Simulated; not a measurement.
## Magnetic state of MnS (Alabandite) from several starts

Wanted: the moments of MnS (Alabandite) and the energy of each order that was tried.

Method: PBEsol with U = 4 eV on Mn d; plane-wave spin-polarised DFT, collinear, default PAW files, self-consistent single point.

## Step 1: Set-up

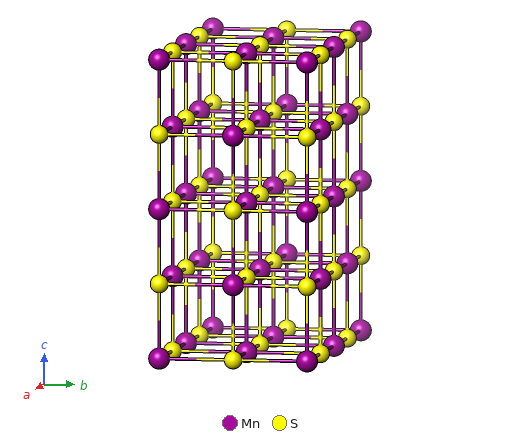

Start, viewed slightly off an axis; manganese purple, sulfur yellow. 2×1×2 cells are drawn. This picture shows the conventional cell, with its axes. Some periodic images of atoms are drawn too.

## Step 2: Order 1, typed as ferro +

The first start has every moment pointing the same way.

The input, input.yaml:

```yaml
crystal:
  lattice:
    - [0.0, 2.6118, 2.6118]
    - [2.6118, 0.0, 2.6118]
    - [2.6118, 2.6118, 0.0]
  atoms:
    - { symbol: Mn, position: [0.0, 0.0, 0.0], spin: 4.5 }
    - { symbol: S, position: [0.5, 0.5, 0.5] }
magnetization:
  spin_polarized: true
kpoints:
  mp_grid: { grid: [10, 10, 10] }
hamiltonian:
  xc: pbesol
  hubbard: { sites: [{ species: Mn, l: d, u_eff: 4.0 }] }
scf:
  occupations: { method: fermi_dirac, width: 0.1 }
checkpoint:
  write: ground.run
  compress: false
  write_wavefunctions: false
  write_every: 100000
output:
  write_density: true
  write_potential: true
  elf: true
  volumetric_format: npy
```

Started as:

```sh
$ dft run input.yaml --threads 4 --pin off --max-ram 8192MiB --backend cpu --events-out ev --progress --plain --runs-dir out
```

Numbers of over 12 decimals in the logs are rounded to 6 here.

The program printed:

```text
Mn: projections on atomic orbitals take those of the free atom [Ne] 3s2 3p6 3d5 4s2, of charge +0.00 (hamiltonian.pseudopotentials.projection_atoms); the dataset's partial waves leave at most 9.0e-7 of an orbital's norm unspanned inside its sphere
S: projections on atomic orbitals take those of the free atom [Ne] 3s2 3p4, of charge +0.00 (hamiltonian.pseudopotentials.projection_atoms); the dataset's partial waves leave at most 1.6e-7 of an orbital's norm unspanned inside its sphere
Engine: dft, aarch64-unknown-linux-gnu
Pseudopotentials: kind: paw
Pseudopotential: Mn, paw, valence charge 15, recommended cutoff 420 eV (normal), Mn.paw
Pseudopotential: S, paw, valence charge 6, recommended cutoff 420 eV (normal), S.paw
Functional definition: PBEsol
  exchange = pbesol_x
  correlation = pbesol_c
Crystal: 2 atoms, lattice volume = 35.633 Å³
Basis set: ecut = 420 eV, 725 PW (Γ)
Bands: 17, of which v1, the nominal top of the filled ones, is band 11 counted from 1 (10 counted from 0)
Symmetry: 48 space group operations
Space group: Fm-3m (ITA 225), of the structure as read, at distance tolerance 3.3e-5 Å
Magnetic group: BNS 225.116 (UNI 1618), of the structure as read, at distance tolerance 3.3e-5 Å
k-points: 47 of 1000
Non-local potential: Mn, projectors of the file, l = 0: 3, l = 1: 2, l = 2: 3, l = 3: 1
Non-local potential: S, projectors of the file, l = 0: 2, l = 1: 2, l = 2: 2
PAW form: soft (Blöchl's): semilocal exchange-correlation on the pseudo side does not see the compensation charge
PAW frozen core: Mn, regenerated for the run's functional, and the local potential with it (the file was generated under x = pbe(κ = 0.804, μ = 0.219515), c = pbe(β = 0.066725))
PAW frozen core: S, regenerated for the run's functional, and the local potential with it (the file was generated under x = pbe(κ = 0.804, μ = 0.219515), c = pbe(β = 0.066725))
PAW one-centre angular grid: Mn, 590 points (default); XC on 64 Gauss nodes
PAW one-centre angular grid: S, 110 points (default); XC on 64 Gauss nodes
Initial density: superposition of atomic densities (chi_scale 0.1, normalization cell, long waves kept (reshape's long-wave potential 0.00 eV rms))
Starting moments: Σ|m| = 4.5 μB on 1 of 2 sites
Initial wavefunctions: pseudopotential atomic-orbital guess
Functional: x = pbesol(κ = 0.804, μ = 0.123457), c = pbesol(β = 0.046)
SCF iter   1: F=—  HF=-4753.595504 eV  |F-HF|=—  |Δ(HF+E_count)|=         —  Δρ=5.91e-2 (↑5.91e-2 ↓2.68e-2)  dr2=1.66e0  dr2_m=2.08e-1  M=4.967 μB ∫|m|=4.967 μB  β_m=1.00  ethr=3.10e-3  ⟨swp⟩=4.3  Hψ=7411  notcnv=0
preconditioner: auto → Kerker (q_TF=auto, 2.498 Å⁻¹)  [metal: Δε(μ)=0.159 eV  Ē_g=10.582 eV  σ=0.100 eV  W_gap=0.36  n_scr=14 (ndim 8)  ℏωp=22.4 eV  f_vac=0.000  D(μ)=0.25/eV (n_scr^D=0)]
spin=Collinear: Kerker preconditioning applied to the charge; magnetization (m = ρ↑ − ρ↓) channel mixes plain (no charge-response kernel on spin).
SCF iter   2: F=—  HF=-4753.502514 eV  |F-HF|=—  |Δ(HF+E_count)|=   9.30e-2  Δρ=2.30e-2 (↑2.30e-2 ↓1.26e-2)  dr2=3.61e-1  dr2_m=1.61e-2  M=4.997 μB ∫|m|=4.997 μB  β_m=1.00  ethr=3.10e-3  ⟨swp⟩=2.0  Hψ=3273  notcnv=0  defer=8
preconditioner: auto → none  [insulator: Δε(μ)=0.529 eV  Ē_g=10.728 eV  σ=0.100 eV  W_gap=0.82  n_scr=14 (ndim 8)  ℏωp=22.4 eV  f_vac=0.000  D(μ)=0.03/eV (n_scr^D=0)  ε∞_Penn≈5.4]
SCF iter   3: F=—  HF=-4753.532596 eV  |F-HF|=—  |Δ(HF+E_count)|=   3.01e-2  Δρ=6.81e-3 (↑6.81e-3 ↓5.17e-3)  dr2=3.31e-2  dr2_m=1.94e-3  M=4.999 μB ∫|m|=4.999 μB  β_m=1.00  ethr=1.72e-3  ⟨swp⟩=2.2  Hψ=2569  notcnv=0  defer=8
SCF iter   4: F=—  HF=-4753.591640 eV  |F-HF|=—  |Δ(HF+E_count)|=   5.90e-2  Δρ=3.65e-3 (↑3.65e-3 ↓2.00e-3)  dr2=3.63e-3  dr2_m=5.41e-4  M=4.999 μB ∫|m|=4.999 μB  β_m=1.00  ethr=1.57e-4  ⟨swp⟩=2.3  Hψ=3010  notcnv=0  defer=8
SCF iter   5: F=—  HF=-4753.623840 eV  |F-HF|=—  |Δ(HF+E_count)|=   3.22e-2  Δρ=7.47e-4 (↑4.35e-4 ↓7.47e-4)  dr2=1.23e-4  dr2_m=8.66e-5  M=5.000 μB ∫|m|=5.000 μB  β_m=0.30  ethr=1.73e-5  ⟨swp⟩=2.0  Hψ=3101  notcnv=0  defer=8
Mixer restart at iter 5: flushing history
spin-set hold released at iteration 5 (site moments contracting): the magnetisation degrees of freedom join the quasi-Newton model from the next iteration; the mixer history was flushed
SCF iter   6: F=—  HF=-4753.636492 eV  |F-HF|=—  |Δ(HF+E_count)|=   1.27e-2  Δρ=5.49e-4 (↑3.12e-4 ↓5.49e-4)  dr2=6.81e-5  dr2_m=4.40e-5  M=5.000 μB ∫|m|=5.000 μB  β_m=0.65  ethr=5.86e-7  ⟨swp⟩=2.3  Hψ=1851  notcnv=0  defer=8
SCF iter   7: F=—  HF=-4753.648793 eV  |F-HF|=—  |Δ(HF+E_count)|=   1.23e-2  Δρ=8.65e-5 (↑8.65e-5 ↓5.75e-5)  dr2=1.70e-6  dr2_m=1.36e-6  M=5.000 μB ∫|m|=5.000 μB  β_m=0.65  ethr=3.24e-7  ⟨swp⟩=2.0  Hψ=2601  notcnv=0  defer=7
SCF iter   8: F=—  HF=-4753.648794 eV  |F-HF|=—  |Δ(HF+E_count)|=   9.18e-7  Δρ=6.62e-5 (↑6.62e-5 ↓4.52e-5)  dr2=2.23e-6  dr2_m=3.65e-7  M=5.000 μB ∫|m|=5.000 μB  β_m=0.55  ethr=8.10e-9  ⟨swp⟩=2.0  Hψ=2566  notcnv=0  defer=7
SCF iter   9: F=—  HF=-4753.648793 eV  |F-HF|=—  |Δ(HF+E_count)|=   4.70e-7  Δρ=2.28e-5 (↑2.28e-5 ↓1.71e-5)  dr2=1.14e-7  dr2_m=8.93e-8  M=5.000 μB ∫|m|=5.000 μB  β_m=0.72  ethr=8.10e-9  ⟨swp⟩=2.0  Hψ=2289  notcnv=0  defer=7
iter 10 met the thresholds in force, and the SCF goes on: an eigenvalue changes by 0.77 meV, over its tolerance of 0.50 meV (output.eigenvalues, Limitations)
SCF iter  10: F=-4753.648793 eV  HF=-4753.648793 eV  |F-HF|=3.09e-8  |Δ(HF+E_count)|=   7.46e-8  Δρ=1.01e-5 (↑4.39e-6 ↓1.01e-5)  dr2=5.38e-8  dr2_m=1.14e-8  M=5.000 μB ∫|m|=5.000 μB  β_m=0.63  ethr=4.76e-10  ⟨swp⟩=3.1  Hψ=4656  notcnv=0
SCF iter  11: F=-4753.648793 eV  HF=-4753.648793 eV  |F-HF|=5.86e-10  |Δ(HF+E_count)|=   3.43e-9  Δρ=2.17e-6 (↑1.19e-6 ↓2.17e-6)  dr2=7.21e-10  dr2_m=9.05e-10  M=5.000 μB ∫|m|=5.000 μB  ethr=2.56e-10  ⟨swp⟩=1.0  Hψ=4146  notcnv=0
SCF 1 converged in 11 iterations: F = -4753.648793 eV  dr2 = 7.21e-10
  greatest PAW one-centre occupation: 1.003 electrons in one spin orbital (limit 2), on the Mn atom at site 0 (counted from 0), in its partial waves of l = 1
SCF converged after 11 iterations
an eigenvalue changed by more than its tolerance at an iteration that met the thresholds in force, so the SCF went on 1 time: the last check found none over its tolerance
Magnetization: 4.9997 μB (12.9999 up, 8.0001 down)
Absolute magnetization: 4.9997 μB (∫|ρ↑−ρ↓|, with the PAW one-centre terms)
Spin contamination: 0.0112 ħ² per cell (⟨S²⟩ above its minimum at these occupations)
Per-site moments (μB) at R_I (Å): [(4.498402, 1.077368), (0.110500, 1.077368)]
Free energy (F): -4753.648793 eV
Harris-Foulkes:  -4753.648793 eV  (|F-HF|=5.86e-10)
Internal energy: -4753.648410 eV  (E = F + TS)
E sigma→0 (E₀):  -4753.648601 eV
Entropy (-TS):   -0.000384 eV (-0.192 meV/atom)
Fermi energy:    10.441101 eV
--- Per-component energies (eV) ---
  E_band       = -313.163113
  E_kinetic    = 404.540929
  E_local      = -2459.499118  (includes V_loc(G=0)·N_el)
  E_nonlocal   = 283.206804
  E_hartree    = 1004.494794
  E_xc         = -205.993672
  E_vxc        = -228.462080  (∫ρ·V_xc dr)
  E_hubbard    = 0.554765  (on-site DFT+U / exact-exchange correction)
  E_vhub       = -9.395703  (the Hubbard potential's part of the band-sum identity)
  E_paw        = -1861.451035  (= ΣΔE_a)
  E_vpaw       = -312.544334  (= ΣTr[D̂ρ^β])
  E_aug_tail   = -0.000008  (compensation charges beyond the density's cutoff)
  E_ewald      = -1919.733467
  E_core_change = 0.231600  (= ΣΔE_core)
  E_smearing   = -0.000384  (= −TS)
  E_closure    = 0.000000  (closes the sum)
  Σ components = -4753.648793   (vs F -4753.648793, Δ=0.00e0)
--- Band table (eV; the first three rows and the last of 94) ---
  k-point 0 ↑: bands = [... 7 lower, 4.3561, 4.4739, 4.4739, 8.4831, 8.4831, 8.4831, 11.6741, 18.4995, ... 2 higher]
  k-point 1 ↑: bands = [... 7 lower, 4.3364, 4.4355, 4.4355, 7.8124, 8.6284, 8.6284, 12.3672, 17.6617, ... 2 higher]
  k-point 2 ↑: bands = [... 7 lower, 4.1182, 4.5297, 4.5297, 6.7387, 8.9926, 8.9926, 13.3502, 16.8730, ... 2 higher]
  k-point 46 ↓: bands = [... 7 lower, 6.3351, 12.3218, 12.3499, 12.9671, 13.0306, 13.3788, 15.3958, 17.6348, ... 2 higher]
Occupation matrices written to <dir>
```

The job ended after 1.9 s (4 threads of Arm Neoverse V1, shared host; peak memory 0.35 GiB).

Reading the cycles: dr2 is the Hartree energy of the density residual (eV), the measure of convergence; HF is the Harris–Foulkes estimate of the energy, which meets the free energy F at convergence.

Site moment by atom:

```
atom  site moment (μB)
 Mn1              4.50
  S2              0.11
```

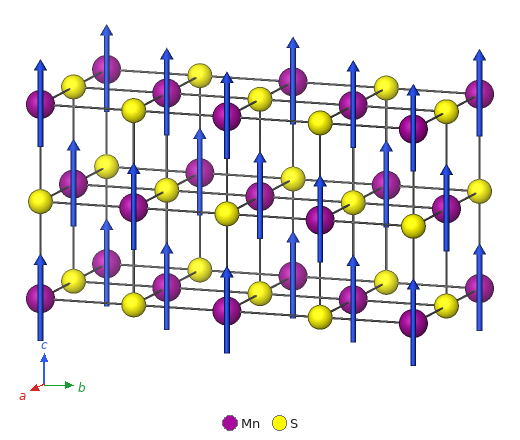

Site moment as arrows, the longest 4.50 μB. Up and down stand for the sign. Arrows give size and sign along the axis of quantisation, drawn up and down the page. 1×2×1 conventional cells are drawn. Some periodic images of atoms are drawn too.

The run ends ferromagnetic, with moments up to 4.50 μB.

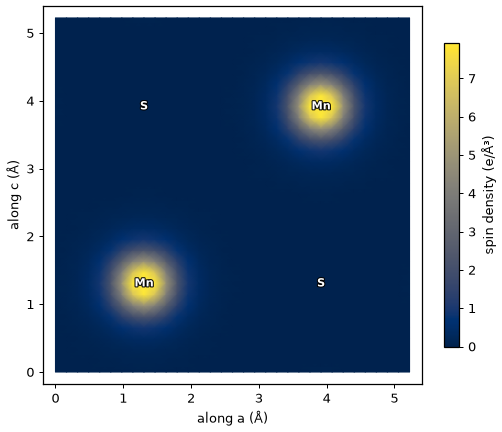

Spin density in the ac plane of the conventional cell at fractional y = 0.000, with atoms of Mn and S within 0.2 Å of it. The map starts off the cell's origin, so that atoms lie inside it.

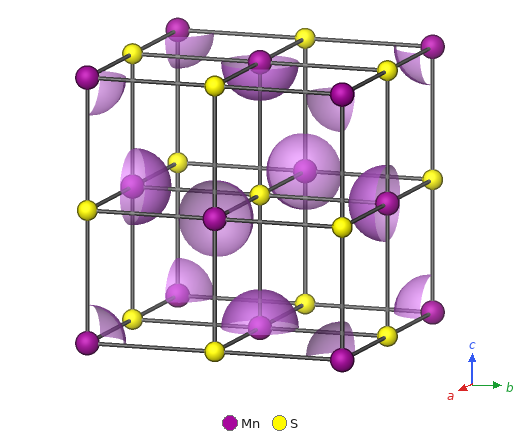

Surface of spin density = 0.55 e/Å³, which holds about 70 % of the integral of its size.

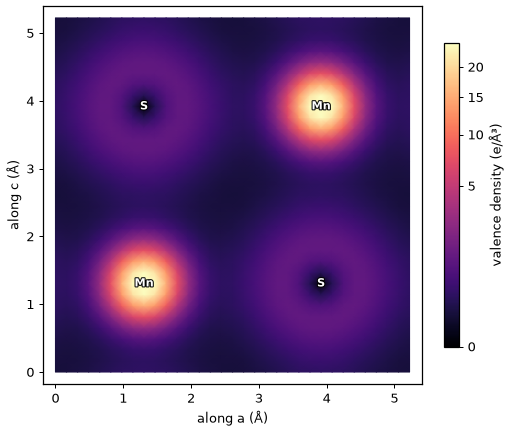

Valence density in the ac plane of the conventional cell at fractional y = 0.000, with atoms of Mn and S within 0.2 Å of it. It is the smooth field of the valence electrons, not physical close to the nuclei. The map starts off the cell's origin, so that atoms lie inside it. The colour scale is stretched toward low values.

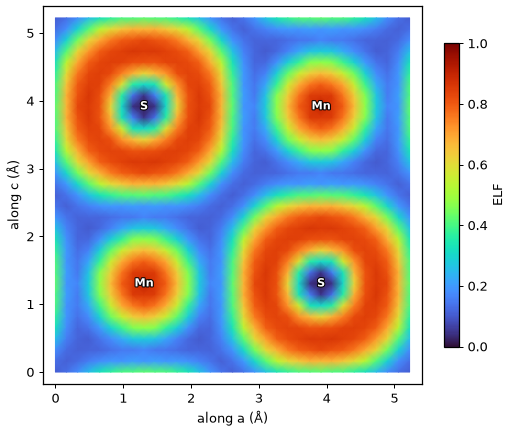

ELF in the ac plane of the conventional cell at fractional y = 0.000, with atoms of Mn and S within 0.2 Å of it. It is the smooth field of the valence electrons, not physical close to the nuclei. The map starts off the cell's origin, so that atoms lie inside it.

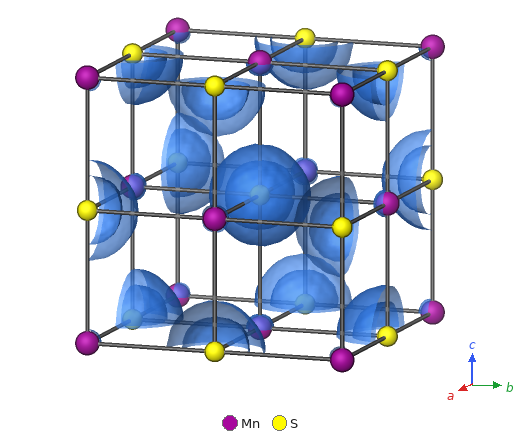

Surface of ELF = 0.82.

## Step 3: Start 2: antiferro q=(0,1/2,1/2) +−

Wavevectors q are in fractions of the reciprocal vectors of the first cell as typed.

Now an order with opposed moments, at the same cutoff and smearing.

The shells start from the occupation matrices of the lowest run so far, in the hope that the orders share one orbital state.

This order needs a doubled cell of 4 atoms.

The input, input.yaml:

```yaml
crystal:
  lattice:
    - [0.0, 2.6118, 2.6118]
    - [5.2236, 0.0, 5.2236]
    - [5.2236, 2.6118, 2.6118]
  atoms:
    - { symbol: Mn, position: [0.0, 0.0, 0.0], spin: 4.5 }
    - { symbol: Mn, position: [0.0, 0.5, 0.0], spin: -4.5 }
    - { symbol: S, position: [0.5, 0.0, 0.5] }
    - { symbol: S, position: [0.5, 0.5, 0.5] }
magnetization:
  spin_polarized: true
kpoints:
  mp_grid: { grid: [10, 5, 10] }
hamiltonian:
  xc: pbesol
  hubbard:
    occupation_matrices:
      a0_more:
        matrix:
          - [0.9915, 0.0, 0.0, 0.0, 0.0]
          - [0.0, 0.9978, 0.0, 0.0, 0.0]
          - [0.0, 0.0, 0.9978, 0.0, 0.0]
          - [0.0, 0.0, 0.0, 0.9915, 0.0]
          - [0.0, 0.0, 0.0, 0.0, 0.9978]
      a0_less:
        matrix:
          - [0.1018, 0.0, 0.0, 0.0, 0.0]
          - [0.0, 0.0242, 0.0, 0.0, 0.0]
          - [0.0, 0.0, 0.0242, 0.0, 0.0]
          - [0.0, 0.0, 0.0, 0.1018, 0.0]
          - [0.0, 0.0, 0.0, 0.0, 0.0242]
    sites:
      - { site: 0, l: d, u_eff: 4.0, starting_ns: [{ spin: up, occupation_matrix: a0_more }, { spin: down, occupation_matrix: a0_less }] }
      - { site: 1, l: d, u_eff: 4.0, starting_ns: [{ spin: up, occupation_matrix: a0_less }, { spin: down, occupation_matrix: a0_more }] }
scf:
  occupations: { method: fermi_dirac, width: 0.1 }
  lower_state_search: "off"
checkpoint:
  write: ground.run
  compress: false
  write_wavefunctions: false
  write_every: 100000
```

The program printed:

```text
[...]
Crystal: 4 atoms, lattice volume = 71.266 Å³
Basis set: ecut = 420 eV, 1417 PW (Γ)
Bands: 31, of which v1, the nominal top of the filled ones, is band 21 counted from 1 (20 counted from 0)
Symmetry: 16 space group operations
[...]
k-points: 63 of 500
[...]
Starting moments: Σ|m| = 9 μB on 2 of 4 sites
Starting magnetic order: antiferromagnet; a translation exchanges its spin sublattices: spin-degenerate at every k-point
[...]
SCF iter   1: F=—  HF=-9507.359440 eV  |F-HF|=—  |Δ(HF+E_count)|=         —  Δρ=4.60e-2 (↑4.60e-2 ↓4.60e-2)  dr2=3.57e0  dr2_m=3.62e-1  M=0.000 μB ∫|m|=9.458 μB  β_m=1.00  ethr=3.10e-3  ⟨swp⟩=4.2  Hψ=7257  notcnv=0
[...]
spin=Collinear: Resta preconditioning applied to the charge; magnetization (m = ρ↑ − ρ↓) channel mixes plain (no charge-response kernel on spin).
SCF iter   2: F=—  HF=-9507.035307 eV  |F-HF|=—  |Δ(HF+E_count)|=   3.24e-1  Δρ=1.68e-2 (↑1.68e-2 ↓1.68e-2)  dr2=5.40e-1  dr2_m=3.91e-2  M=0.000 μB ∫|m|=9.619 μB  β_m=1.00  ethr=3.10e-3  ⟨swp⟩=2.3  Hψ=3811  notcnv=0  defer=53
[...]
SCF iter  11: F=-9507.329948 eV  HF=-9507.329948 eV  |F-HF|=4.37e-9  |Δ(HF+E_count)|=   7.11e-8  Δρ=2.76e-6 (↑2.76e-6 ↓2.76e-6)  dr2=1.50e-8  dr2_m=3.62e-10  M=0.000 μB ∫|m|=9.709 μB  ethr=2.38e-10  ⟨swp⟩=2.3  Hψ=3512  notcnv=0
SCF 1 converged in 11 iterations: F = -9507.329948 eV  dr2 = 1.50e-8
[...]
SCF converged after 11 iterations
Magnetization: 0.0000 μB (21.0000 up, 21.0000 down)
Absolute magnetization: 9.7089 μB (∫|ρ↑−ρ↓|, with the PAW one-centre terms)
[...]
Per-site moments (μB) at R_I (Å): [(4.475879, 1.0773675), (-4.475879, 1.077368), (-0.035486, 1.077368), (0.035486, 1.0773675)]
Free energy (F): -9507.329948 eV
[...]
Internal energy: -9507.329575 eV  (E = F + TS)
E sigma→0 (E₀):  -9507.329762 eV
Entropy (-TS):   -0.000373 eV (-0.093 meV/atom)
Fermi energy:    10.438667 eV
[...]
--- Specified on-site occupations, and those of the state reported ---
  electrons in the specified blocks: 10.5052 specified, 10.5161 found
  site 0 (l=d) ↓: largest change of an orbital's occupation 0.0032; electrons 0.2762 specified, 0.2851 found; spectral distance 0.0047
  site 1 (l=d) ↑: largest change of an orbital's occupation 0.0032; electrons 0.2762 specified, 0.2851 found; spectral distance 0.0047
[...]
Occupation matrices written to <dir>
```

Wall time 3 s (4 threads); peak memory 0.55 GiB.

Site moment by atom:

```
atom  site moment (μB)
 Mn1              4.48
 Mn2             -4.48
  S3             -0.04
  S4              0.04
```

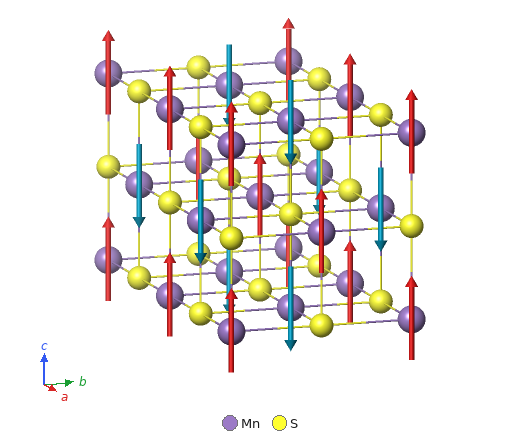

Site moment as arrows, the longest 4.48 μB. Up and down stand for the sign. Arrows give size and sign along the axis of quantisation, drawn up and down the page. The two directions have two colours. 2×1×1 conventional cells are drawn. Some periodic images of atoms are drawn too.

The run ends antiferromagnetic, with moments up to 4.48 μB, 8.09 meV an atom below the first run in free energy.

## Step 4: Run 3 (antiferro q=(0,0,1/2) +−)

The density is converged from the given moments; the state reached depends on that start.

To compare like with like, the orbital state of the lowest run so far is carried over.

The cell is doubled to 4 atoms to hold this order.

This run holds the same structure in another cell (b 7.387 → 3.694 Å, c 6.398 → 7.387 Å, α 30.0 → 60.0°, β 54.7 → 60.0°).

The input, input.yaml:

```yaml
crystal:
  lattice:
    - [0.0, 2.6118, 2.6118]
    - [2.6118, 0.0, 2.6118]
    - [5.2236, 5.2236, 0.0]
  atoms:
    - { symbol: Mn, position: [0.0, 0.0, 0.0], spin: 4.5 }
    - { symbol: Mn, position: [0.0, 0.0, 0.5], spin: -4.5 }
    - { symbol: S, position: [0.5, 0.5, 0.25] }
    - { symbol: S, position: [0.5, 0.5, 0.75] }
magnetization:
  spin_polarized: true
kpoints:
  mp_grid: { grid: [10, 10, 5] }
hamiltonian:
  xc: pbesol
  hubbard:
    occupation_matrices:
      a0_more:
        matrix:
          - [0.991, 0.0, 0.0, 0.0001, 0.0]
          - [0.0, 0.9967, 0.0, 0.0, 0.0]
          - [0.0, 0.0, 0.9976, 0.0, 0.0]
          - [0.0001, 0.0, 0.0, 0.9909, 0.0]
          - [0.0, 0.0, 0.0, 0.0, 0.9967]
      a0_less:
        matrix:
          - [0.1043, 0.0, 0.0, 0.0013, 0.0]
          - [0.0, 0.0266, 0.0, 0.0, 0.0]
          - [0.0, 0.0, 0.0249, 0.0, 0.0]
          - [0.0013, 0.0, 0.0, 0.1028, 0.0]
          - [0.0, 0.0, 0.0, 0.0, 0.0266]
    sites:
      - { site: 0, l: d, u_eff: 4.0, starting_ns: [{ spin: up, occupation_matrix: a0_more }, { spin: down, occupation_matrix: a0_less }] }
      - { site: 1, l: d, u_eff: 4.0, starting_ns: [{ spin: up, occupation_matrix: a0_less }, { spin: down, occupation_matrix: a0_more }] }
scf:
  occupations: { method: fermi_dirac, width: 0.1 }
  lower_state_search: "off"
checkpoint:
  write: ground.run
  compress: false
  write_wavefunctions: false
  write_every: 100000
```

The program printed:

```text
[...]
Free energy (F): -9507.397568 eV
[...]
Internal energy: -9507.397567 eV  (E = F + TS)
E sigma→0 (E₀):  -9507.397567 eV
Entropy (-TS):   -0.000002 eV (-0.000 meV/atom)
Fermi energy:    10.390612 eV
[...]
--- Specified on-site occupations, and those of the state reported ---
  electrons in the specified blocks: 10.5162 specified, 10.5724 found
[...]
Occupation matrices written to <dir>
[key lines of the parts left out:]
SCF converged after 11 iterations
Magnetization: 0.0000 μB (21.0000 up, 21.0000 down)
```

Run time: 10 s. Hardware: 4 threads; peak memory 1 GiB.

Site moment by atom:

```
atom  site moment (μB)
 Mn1              4.42
 Mn2             -4.42
  S3              0.00
  S4              0.00
```

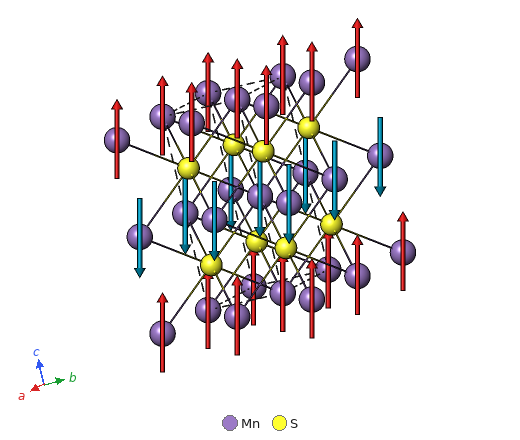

Site moment as arrows, the longest 4.42 μB. Up and down stand for the sign. Arrows give size and sign along the axis of quantisation, drawn up and down the page. The two directions have two colours. Bonds to atoms that aren't drawn are left out. 2×2×1 cells are drawn. Some periodic images of atoms are drawn too.

The run ends antiferromagnetic, with moments up to 4.42 μB, 25.0 meV an atom below the first run in free energy.

(Part 1 of 2 ends here.)

[Logs and program files are shortened in this print: banners, set-up blocks, solver, clock and traceback lines can be left out without a mark of their own.]

[Logs are printed without paths, hosts, clocks, repeated set-up lines and the standing remarks that a program may print on its own settings, such as how far it seeks lower states.]

[Hosts, paths, dates, database ids (printed as entryN), source tags and the programs' standing remarks are cut or masked in the printed files.]

[Where a cell is said to come from a database of computed structures, the database is the Materials Project.]
